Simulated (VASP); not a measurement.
# Sound and unsound inputs on ZrC, part 3 of 3

Which changes to a sound input spoil a run on ZrC, which are harmless, and which give a warning? All runs use r2SCAN. Left out of this account: 1 further run (self-consistent run: its dispersion library returned no energy). The start is a cell from a database of measured crystal structures.

VASP 6.6.1; r2SCAN; plane waves and PAW (Zr_sv, C).

So far. Step 2 (Reference run): The pressure is 1.90 GPa and the largest force 0.000 eV/Å, so the cell is not at a minimum at these settings. Step 7 (Total energy, forces and stress (r2SCAN), changed …): Against the reference run the energy at zero smearing moves by +0.71 meV an atom and the pressure by +0.03 GPa.

**8. Relaxing cell and atoms (r2SCAN)**

The start need not lie at this functional's minimum. ISIF = 3 frees volume, shape and positions, and EDIFFG sets the threshold on forces and stress at which the search stops.

File INCAR:

```
SYSTEM = ZrC
PREC = Accurate
ENCUT = 520
EDIFF = 1E-06
NELM = 100
ISMEAR = -1
SIGMA = 0.05
LREAL = .FALSE.
ALGO = Normal
METAGGA = R2SCAN
LASPH = .TRUE.
NBANDS = 14
LORBIT = 11
LWAVE = .FALSE.
LCHARG = .FALSE.
KPAR = 2
IBRION = 2
NSW = 60
ISIF = 3
EDIFFG = -0.01
```

File POSCAR:

```
ZrC
1.0
    0.0000000000      2.3502110000      2.3502110000
    2.3502110000      0.0000000000      2.3502110000
    2.3502110000      2.3502110000      0.0000000000
Zr C
1 1
Direct
    0.5000000000      0.5000000000      0.5000000000
    0.0000000000      0.0000000000      0.0000000000
```

File KPOINTS:

```
Automatic mesh
0
Gamma
10 10 10
0 0 0
```

PAW data sets: Zr_sv and C (PBE family, release 64).

Run with:

```console
mpirun -np 2 vasp_std
```

The program printed:

```text
[... set-up lines as in an earlier step ...]
 entering main loop
       N       E                     dE             d eps       ncg     rms          rms(c)
[... 14 cycles as in an earlier step ...]
   1 F= -.34722294E+02 E0= -.34721220E+02  d E =-.347223E+02
 curvature:   0.00 expect dE= 0.000E+00 dE for cont linesearch  0.000E+00
 trial: gam= 0.00000 g(F)=  0.241E-58 g(S)=  0.685E-02 ort = 0.000E+00 (trialstep = 0.100E+01)
 search vector abs. value=  0.685E-02
 bond charge predicted
       N       E                     dE             d eps       ncg     rms          rms(c)
DAV:   1    -0.347561909102E+02   -0.33897E-01   -0.14957E+00  1436   0.130E+01    0.247E+00
DAV:   2    -0.347262463934E+02    0.29945E-01   -0.10140E-01  1562   0.361E+00    0.765E-01
DAV:   3    -0.347187218236E+02    0.75246E-02   -0.31627E-02  1980   0.143E+00    0.240E-01
DAV:   4    -0.347193703087E+02   -0.64849E-03   -0.85059E-04  1954   0.239E-01    0.141E-01
DAV:   5    -0.347198442548E+02   -0.47395E-03   -0.87256E-04  1966   0.160E-01    0.656E-02
DAV:   6    -0.347199089409E+02   -0.64686E-04   -0.75517E-05  2146   0.572E-02    0.179E-02
DAV:   7    -0.347199098300E+02   -0.88910E-06   -0.45677E-06  1490   0.228E-02
   2 F= -.34719910E+02 E0= -.34718855E+02  d E =0.238437E-02
 trial-energy change:    0.002384  1 .order    0.002332   -0.006849    0.011513
 step:   0.3690(harm=  0.3730)  dis= 0.00000  next Energy=   -34.723555 (dE=-0.126E-02)
 bond charge predicted
       N       E                     dE             d eps       ncg     rms          rms(c)
DAV:   1    -0.347384161493E+02   -0.18507E-01   -0.59826E-01  1442   0.818E+00    0.159E+00
DAV:   2    -0.347259104258E+02    0.12506E-01   -0.37423E-02  1508   0.222E+00    0.478E-01
DAV:   3    -0.347230106463E+02    0.28998E-02   -0.13275E-02  1946   0.937E-01    0.176E-01
DAV:   4    -0.347233048959E+02   -0.29425E-03   -0.29327E-04  1732   0.154E-01    0.827E-02
DAV:   5    -0.347234732895E+02   -0.16839E-03   -0.28521E-04  2084   0.100E-01    0.616E-02
DAV:   6    -0.347235475415E+02   -0.74252E-04   -0.70519E-05  2154   0.484E-02    0.113E-02
DAV:   7    -0.347235472253E+02    0.31621E-06   -0.12736E-06  1096   0.125E-02
   3 F= -.34723547E+02 E0= -.34722478E+02  d E =-.125302E-02
 curvature:  -0.19 expect dE=-0.437E-08 dE for cont linesearch -0.437E-08
 trial: gam= 0.00000 g(F)=  0.324E-59 g(S)=  0.234E-07 ort =-0.127E-04 (trialstep = 0.874E+00)
 search vector abs. value=  0.235E-07
 reached required accuracy - stopping structural energy minimisation
```

Run time: 1.8 min. Hardware: 2 MPI ranks of AMD EPYC 7R43, shared host; peak memory 0.28 GiB; 3.5 min of CPU time.

Parts of OUTCAR (step 8):

```text
   NELECT =      16.0000    total number of electrons

 E-fermi :   9.5727

 k-point     1 :       0.0000    0.0000    0.0000
  band No.  band energies     occupation
      1     -40.3043      2.00000
      2     -17.3114      2.00000
      3     -17.3114      2.00000
      4     -17.3114      2.00000
      5      -2.4529      2.00000
      6      10.4778      0.00000
      7      10.4778      0.00000
      8      10.4778      0.00000
      9      10.8648      0.00000
     10      10.8648      0.00000
    ...

  Total       -0.0005691     -0.0005691     -0.0005691      0.0000000      0.0000000     -0.0000000
  in kB       -0.0348311     -0.0348311     -0.0348311      0.0000000      0.0000000     -0.0000000
  external PRESSURE =      -0.0348311 kB  Pullay stress =       0.0000000 kB

 POSITION                                       TOTAL-FORCE (eV/Angst)
 -----------------------------------------------------------------------------------
      2.35665      2.35665      2.35665        -0.000000      0.000000     -0.000000
      0.00000      0.00000      0.00000         0.000000     -0.000000      0.000000
 -----------------------------------------------------------------------------------
    total drift:                                0.000000      0.000000      0.000000

  FREE ENERGIE OF THE ION-ELECTRON SYSTEM (eV)
  ---------------------------------------------------
  free  energy   TOTEN  =       -34.7235472253 eV

  energy  without entropy=      -34.7214080777  energy(sigma->0) =      -34.72247765

[... 8 parts as in an earlier step ...]

[... 10 further parts left out ...]
```

CONTCAR:

```
ZrC
   1.00000000000000
     0.0000000000000000    2.3566468108626855    2.3566468108626855
     2.3566468108626855   -0.0000000000000000    2.3566468108626855
     2.3566468108626855    2.3566468108626855    0.0000000000000000
  Zr              C
     1     1
Direct
     0.5000000000000000    0.5000000000000000    0.5000000000000000
     0.0000000000000000    0.0000000000000000    0.0000000000000000
```

The run keeps the 48 symmetry operations of its start, so it cannot find a distortion of lower symmetry.

Step by step:

| step | energy less that of the first step (eV) | largest force (eV/Å) | pressure (GPa) | volume (Å³) |
| --- | --- | --- | --- | --- |
| 1 | 0.0000 | 0.0000 | 1.90 | 25.96 |
| 2 | 0.0024 | 0.0000 | -3.12 | 26.55 |
| 3 | -0.0013 | 0.0000 | 0.00 | 26.18 |

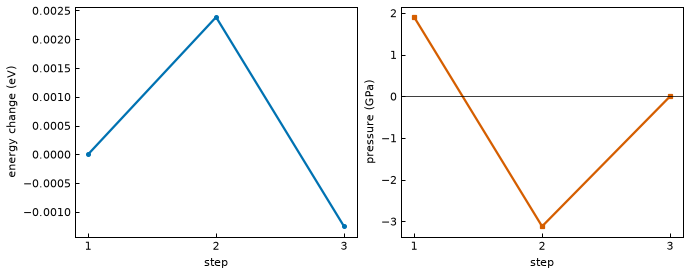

Energy and pressure along the relaxation.

| conventional cell, symmetrised | before | after | change |
| --- | --- | --- | --- |
| a (Å) | 4.700 | 4.713 | +0.3 % |
| b (Å) | 4.700 | 4.713 | +0.3 % |
| c (Å) | 4.700 | 4.713 | +0.3 % |
| volume (Å³/atom) | 12.98 | 13.09 | +0.8 % |

Final coordinates:

```cif
data_structure
_symmetry_space_group_name_H-M 'P 1'
_symmetry_Int_Tables_number 1
_cell_length_a 3.3328
_cell_length_b 3.3328
_cell_length_c 3.3328
_cell_angle_alpha 60.000
_cell_angle_beta 60.000
_cell_angle_gamma 60.000
_cell_volume 26.18
loop_
_atom_site_label
_atom_site_type_symbol
_atom_site_fract_x
_atom_site_fract_y
_atom_site_fract_z
_atom_site_occupancy
Zr1 Zr 0.50000 0.50000 0.50000 1
C2 C 0.00000 0.00000 0.00000 1
```

This step gave:

| Item | Value |
| --- | --- |
| free energy (TOTEN) | -34.72 eV |
| Fermi energy | 9.573 eV |
| pressure | -0.003483 GPa |
| SCF cycles over all ionic steps | 28 |

It ends with forces that vanish by symmetry and a pressure of 0.00 GPa.

**9. Side by side**

```
                         changed           job      ended  energy (meV/atom)  pressure (GPa)  volume (%)
          k = 3×3×3, NBANDS = 20  single point  converged            +114.46           +0.17           -
ISYM = 3, k = 2×2×2, ENCUT = 600  single point    crashed                  -               -           -
                     ENCUT = 300    relaxation  converged                  -               -        -2.4
         POTIM = 5.0, IBRION = 3    relaxation    crashed                  -               -           -
        SIGMA = 0.2, LMAXMIX = 4  single point  converged              +0.71           +0.03           -
```

**10. Results**

```json
{
  "k = 3×3×3, NBANDS = 20 (single point)": "converged, +114.46 meV/atom",
  "ISYM = 3, k = 2×2×2, ENCUT = 600 (single point)": "crashed",
  "ENCUT = 300 (relaxation)": "converged, volume -2.4 %",
  "POTIM = 5.0, IBRION = 3 (relaxation)": "crashed",
  "SIGMA = 0.2, LMAXMIX = 4 (single point)": "converged, +0.71 meV/atom"
}
```

Changes that show themselves, by a stop, a warning or no convergence: ISYM = 3, k = 2×2×2, ENCUT = 600; POTIM = 5.0, IBRION = 3 (where several settings stand together, the step names the one at fault, if it is known). Changes that converge quietly and move the result by over 10 meV an atom or 1 % in volume: k = 3×3×3, NBANDS = 20; ENCUT = 300. Changes with no effect beyond 1 meV an atom and 0.1 GPa here: SIGMA = 0.2, LMAXMIX = 4. Differences of single points are from the reference run, and of volumes from the sound relaxation.

[Lines on the potential files, build, host, timing and source positions are cut from VASP's logs without a mark.]

[Logs are printed without paths, hosts, clocks, repeated set-up lines and the standing remarks that a program may print on its own settings, such as how far it seeks lower states.]

[Hosts, paths, dates, database ids (printed as entryN), source tags and the programs' standing remarks are cut or masked in the printed files.]

[A measured line is paired with the nearest computed mode of its activity, which favours agreement.]

[In band tables of VASP the shares of atoms and orbitals are scaled to a sum of 1 inside the atoms' spheres.]
